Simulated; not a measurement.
## Single-point calculation, with input and output: Na2S

Na2S (P1, 3 atoms in the cell), computed with DFT PBEsol, scalar-relativistic, plane waves, PAW, no spin polarisation.

The structure derives from an entry of the Crystallography Open Database. It belongs to a series of runs on one base structure; here: atom 1 (Na) moved by (-0.600, -0.300) A along x and z. Figures and captions count atoms from 1; the log counts them from 0 in places.

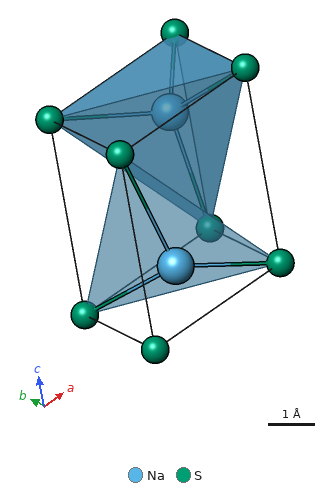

Fig. 1: The structure (polyhedral view of the cell of the calculation, set on other vectors, seen slightly off an axis; polyhedra are completed across the faces of the cell).

## Input
```yaml
crystal:
  lattice:
    - [0.0, 3.263, 3.263]
    - [3.263, 0.0, 3.263]
    - [3.263, 3.263, 0.0]
  atoms:
    - { symbol: Na, position: [0.2959699663, 0.1120901011, 0.2040300337] }
    - { symbol: Na, position: [0.75, 0.75, 0.75] }
    - { symbol: S, position: [0.0, 0.0, 0.0] }
basis:
  ecutwfc: 420
kpoints:
  mp_grid: { grid: [8, 8, 8] }
hamiltonian:
  xc: pbesol
scf:
  occupations: { method: gaussian, width: 0.05 }
output:
  forces: true
  stress: true
  eigenvalues: true
```

Run on 1 thread of an Arm (aarch64) CPU, shared host.

## Output
```
Engine: dft, aarch64-unknown-linux-gnu
Pseudopotentials: kind: paw
Pseudopotential: Na, paw, valence charge 9, recommended cutoff 420 eV (normal), Na.paw
Pseudopotential: S, paw, valence charge 6, recommended cutoff 420 eV (normal), S.paw
Functional definition: PBEsol
  exchange = pbesol_x
  correlation = pbesol_c
Crystal: 3 atoms, lattice volume = 69.483 Å³
Basis set: ecut = 420 eV, 1363 PW (Γ), exchange–correlation on 64×64×64 points (8 copies of the dense FFT grid, shifted against one another)
Bands: 16, of which v1, the nominal top of the filled ones, is band 12 counted from 1 (11 counted from 0)
Symmetry: 1 space group operations
Space group: P1 (ITA 1), of the structure as read, at distance tolerance 4.1e-5 Å
k-points: 260 of 512 (time reversal used)
Non-local potential: Na, projectors of the file, l = 0: 3, l = 1: 2, l = 2: 1
Non-local potential: S, projectors of the file, l = 0: 2, l = 1: 2, l = 2: 2
PAW form: soft (Blöchl's): semilocal exchange-correlation on the pseudo side does not see the compensation charge
PAW frozen core: Na, regenerated for the run's functional, and the local potential with it (the file was generated under x = pbe(κ = 0.804, μ = 0.2195149727645171), c = pbe(β = 0.06672455060314922))
PAW frozen core: S, regenerated for the run's functional, and the local potential with it (the file was generated under x = pbe(κ = 0.804, μ = 0.2195149727645171), c = pbe(β = 0.06672455060314922))
PAW one-centre angular grid: Na, 110 points (default); XC on 64 Gauss nodes
PAW one-centre angular grid: S, 110 points (default); XC on 64 Gauss nodes
Initial density: superposition of atomic densities (neutral atoms: chi_scale 0, normalization atom), corrected by the library's trained network
Initial wavefunctions: pseudopotential atomic-orbital guess
Functional: x = pbesol(κ = 0.804, μ = 0.12345679012345678), c = pbesol(β = 0.046)
SCF iter   1: F=—  HF=-3839.300068 eV  |F-HF|=—  |Δ(HF+E_count)|=         —  Δρ=3.41e-3  dr2=1.07e-2  ethr=1.77e-3  ⟨swp⟩=5.2  Hψ=20358  notcnv=0
preconditioner: auto → none  [insulator: Δε(μ)=2.100 eV  Ē_g=9.421 eV  σ=0.050 eV  W_gap=1.00  n_scr=14 (ndim 8)  ℏωp=12.6 eV  f_vac=0.118  D(μ)=0.00/eV (n_scr^D=0)  ε∞_Penn≈2.8]
SCF iter   2: F=—  HF=-3839.293980 eV  |F-HF|=—  |Δ(HF+E_count)|=   6.09e-3  Δρ=8.68e-4  dr2=4.20e-4  ethr=4.47e-5  ⟨swp⟩=2.0  Hψ=7423  notcnv=0
SCF iter   3: F=—  HF=-3839.293920 eV  |F-HF|=—  |Δ(HF+E_count)|=   5.95e-5  Δρ=2.87e-4  dr2=4.16e-5  ethr=1.75e-6  ⟨swp⟩=2.0  Hψ=6758  notcnv=0
SCF iter   4: F=—  HF=-3839.293901 eV  |F-HF|=—  |Δ(HF+E_count)|=   1.95e-5  Δρ=1.03e-4  dr2=4.36e-6  ethr=1.73e-7  ⟨swp⟩=2.0  Hψ=4933  notcnv=0
iter 5 did not close the SCF: its close was put off for the readings that it lacked (scf_convergence_deferred on its scf_iter line)
SCF iter   5: F=-3839.293904 eV  HF=-3839.293904 eV  |F-HF|=1.19e-8  |Δ(HF+E_count)|=   3.23e-6  Δρ=8.97e-6  dr2=7.62e-8  ethr=1.82e-8  ⟨swp⟩=2.0  Hψ=4945  notcnv=0
SCF iter   6: F=-3839.293904 eV  HF=-3839.293904 eV  |F-HF|=1.21e-8  |Δ(HF+E_count)|=   4.42e-8  Δρ=3.92e-6  dr2=1.75e-8  ethr=3.18e-10  ⟨swp⟩=2.0  Hψ=15224  notcnv=0
SCF 1 converged in 6 iterations: F = -3839.293904 eV  dr2 = 1.75e-8
  greatest PAW one-centre occupation: 0.999 electrons in one spin orbital (limit 2), on the Na atom at site 0 (counted from 0), in its partial waves of l = 0
SCF converged after 6 iterations
Free energy (F): -3839.293904 eV
Harris-Foulkes:  -3839.293904 eV  (|F-HF|=1.21e-8)
Internal energy: -3839.293904 eV  (E = F + TS)
E sigma→0 (E₀):  -3839.293904 eV
Fermi energy:    3.273905 eV
--- Per-component energies (eV) ---
  E_band       = -442.090001
  E_kinetic    = 350.363940
  E_local      = -2866.805564  (includes V_loc(G=0)·N_el)
  E_nonlocal   = 260.812752
  E_hartree    = 1042.231013
  E_xc         = -174.211176
  E_vxc        = -188.402791  (∫ρ·V_xc dr)
  E_paw        = -1090.938367  (= ΣΔE_a)
  E_vpaw       = -82.520138  (= ΣTr[D̂ρ^β])
  E_aug_tail   = -0.000039  (compensation charges beyond the density's cutoff)
  E_ewald      = -1360.917800
  E_core_change = 0.171337  (= ΣΔE_core)
  E_smearing   = -0.000000  (= −TS)
  E_closure    = 0.000000  (closes the sum)
  Σ components = -3839.293904   (vs F -3839.293904, Δ=0.00e0)
--- Forces (eV/Å), atoms counted from 1 ---
  atom   1  Na     1.52388163     1.05716008     1.03813479
  atom   2  Na    -0.54933829    -0.01840734    -0.16792767
  atom   3  S     -0.97454199    -1.03875297    -0.87020581
  max |Σ_I F_I| component: 1.35e-6 eV/Å
--- Stress (GPa, compression-positive) ---
        2.362089       2.008118       1.093918
        2.008118       2.991093       3.206758
        1.093918       3.206758       2.291638
  P = ⅓ Tr σ = 2.5483 GPa (25.483 kbar)
--- Band table (eV; the first three rows and the last of 260) ---
  k-point 0: bands = ["-48.0865", "-48.0518", "-20.2872", "-20.1863", "-20.1624", "-20.1462", "-20.1329", "-20.0929", "-8.1403", "1.8231", "2.0172", "2.1896", "4.3582", "9.6286", "9.6603", "9.9696"]
  k-point 1: bands = ["-48.0858", "-48.0525", "-20.2876", "-20.1887", "-20.1639", "-20.1473", "-20.1295", "-20.0933", "-8.1057", "1.6466", "1.8165", "2.1361", "4.8536", "9.3691", "9.7364", "10.0702"]
  k-point 2: bands = ["-48.0839", "-48.0543", "-20.2886", "-20.1947", "-20.1658", "-20.1499", "-20.1225", "-20.0943", "-8.0203", "1.0137", "1.7709", "2.0759", "5.7462", "8.8905", "9.5520", "9.7983"]
  k-point 259: bands = ["-48.0844", "-48.0536", "-20.2876", "-20.1828", "-20.1734", "-20.1558", "-20.1355", "-20.0942", "-7.8543", "0.2374", "1.8925", "2.0131", "6.6919", "8.1368", "9.0983", "9.2503"]
```

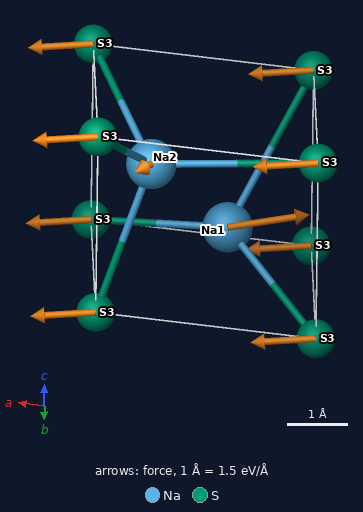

Fig. 2: Forces on the atoms as orange arrows (ball-and-stick view of the cell of the calculation, set on other vectors, seen at an oblique angle; atoms are numbered from 1 in the order of the input). The largest act on Na1 (2.13 eV/Å); S3 (1.67 eV/Å). The geometry is not a stationary point of this energy.

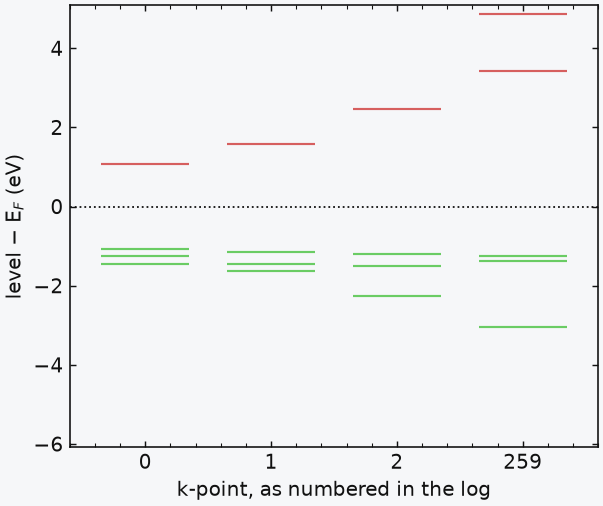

Fig. 3: Kohn–Sham levels near the Fermi level (dotted) at the few k-points that the log prints; levels within 0.02 eV of each other stand side by side. Among these points the highest filled and lowest empty levels are 2.17 eV apart, which is the gap on the mesh.

## Key numbers

```tsv
quantity	value
outcome	converged
space group (tolerance 0.01 Å)	P1 (1)
electrons treated	24
free energy	−3839.2939 eV
Fermi energy	3.274 eV
gap on the k-point mesh	2.17 eV
pressure	2.55 GPa
largest force (length of the vector)	2.125 eV/Å
wall time	23 s
peak memory	0.54 GiB
```
